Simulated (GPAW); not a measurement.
# The Ru L₃ edge of NbRu: what the core hole does

NbRu (space group Pm3̄m, No. 221); a = 3.184 Å. The nearest neighbours of the Ru atom in question are eight Nb at 2.76 Å and six Ru at 3.18 Å. The Ru L₃ edge was computed with LDA in GPAW, from dipole transitions into the empty bands. Each line is drawn as a Gaussian of 2 eV full width that widens to 3.5 eV at 25 eV.

Both curves are for the same site and scaled to the same mean over the first 20 eV, so a change of the whole doesn't show. Each counts energy from its own Fermi level.

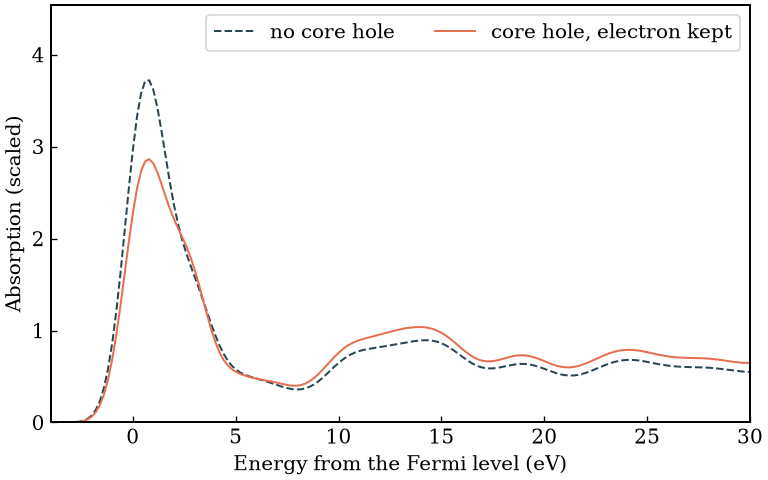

With the hole, the first 6 eV of the scaled curve hold 12 % less weight than without it. Point by point the curves differ by up to 23 % of the greatest height. In a metal the hole can pull levels below the Fermi level, where they fill and no longer absorb. A strong maximum stays near 0.8 eV and shrinks to 77 % of its height. The L₂ edge, which follows at higher energy, isn't included. Only 5.5 Å part a hole from its images, so a larger cell could change the shape somewhat.

Wall times of the underlying runs (GPAW, LDA, NbRu, cutoff 430 eV), all on 2 MPI ranks of Arm Neoverse V2, shared host:

| run | atoms | k-mesh | spectrum's k-mesh | empty bands | core hole | wall time |
| --- | --- | --- | --- | --- | --- | --- |
| SCF | 2 | 8×8×8 | – | – | – | 6.8 s |
| core-level spectrum | 2 | 11×11×11 | 8×8×8 | 33 | – | 20 s |
| core-level spectrum | 8 | 6×6×6 | 6×6×6 | 120 | XCH | 4.7 min |
